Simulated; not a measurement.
# Thermal expansion of AlAs

AlAs, cubic, space group F4̄3m (No. 216), a = 5.728 Å. Computed with PBE phonons from the program in the quasi-harmonic approximation.

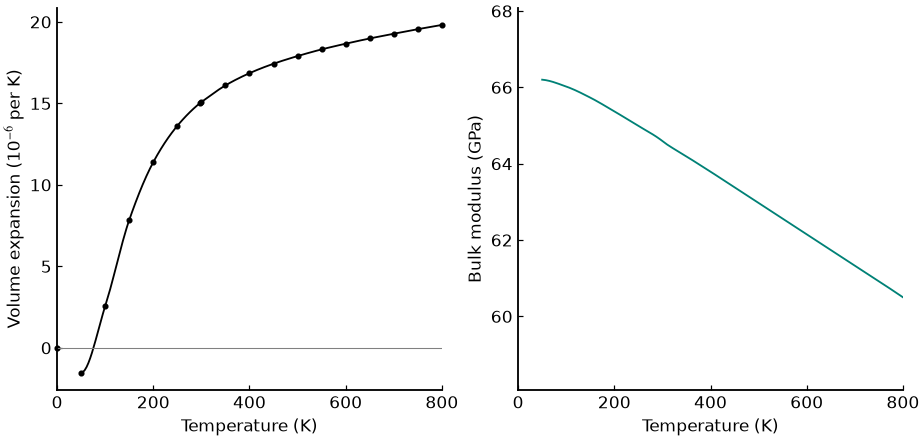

At 300 K the volume grows by 15.1 × 10⁻⁶ per kelvin, which is 5.0 × 10⁻⁶ for a length. Below about 70 K the coefficient is negative: there the crystal contracts as it warms. The bulk modulus falls from 66 GPa near 0 K to 60 GPa at 800 K. The quasi-harmonic approximation behind this lets the phonons depend on the volume and on nothing else, which fails near melting.

Measured cost: 7 min on 4 threads of Arm Neoverse V1, shared host (DFPT phonons and thermal expansion, PBE, AlAs, 2 atoms, k-mesh 8×8×8, cutoff 487.2 eV, q-mesh 4×4×4).
